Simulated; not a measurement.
# Cl vacancy in AgCl: how the atoms around it move

A Cl vacancy in AgCl, a crystal with space group Fm3̄m: charge state −1, in a supercell of 53 atoms. The atoms were relaxed with r²SCAN.

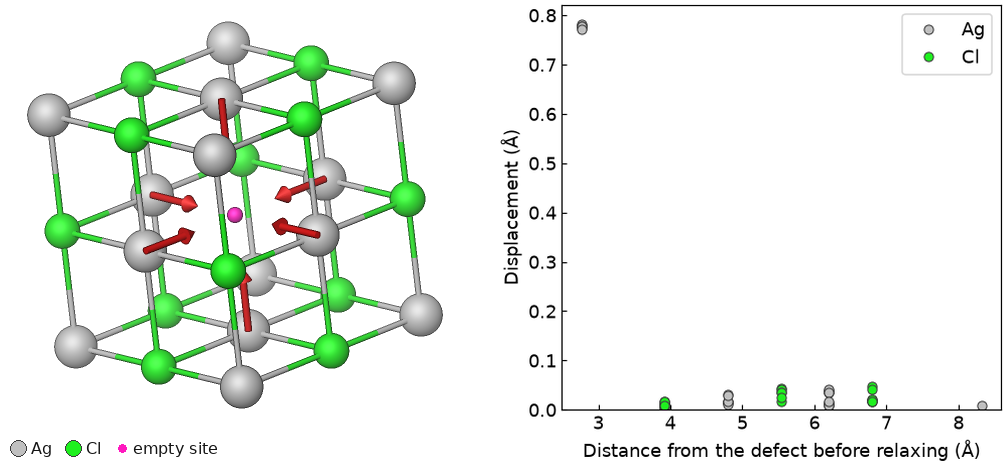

Left: the surroundings of the defect before relaxing, with arrows 2 times as long as the displacements. Right: how far each atom moves.

The nearest neighbours of the empty site are six Ag. Their distance from it shrinks from 2.77 to 2.00 Å on average. The largest displacement is 0.78 Å; beyond 5.9 Å, half the shortest distance between a defect and its periodic image, no atom moves by more than 0.05 Å.

The run (relaxation of atoms, r2SCAN, Ag27Cl26, 53 atoms, charge -1, k-mesh 1×1×1, cutoff 500 eV) took 4.9 min on 4 threads of Arm Neoverse V2, shared host.
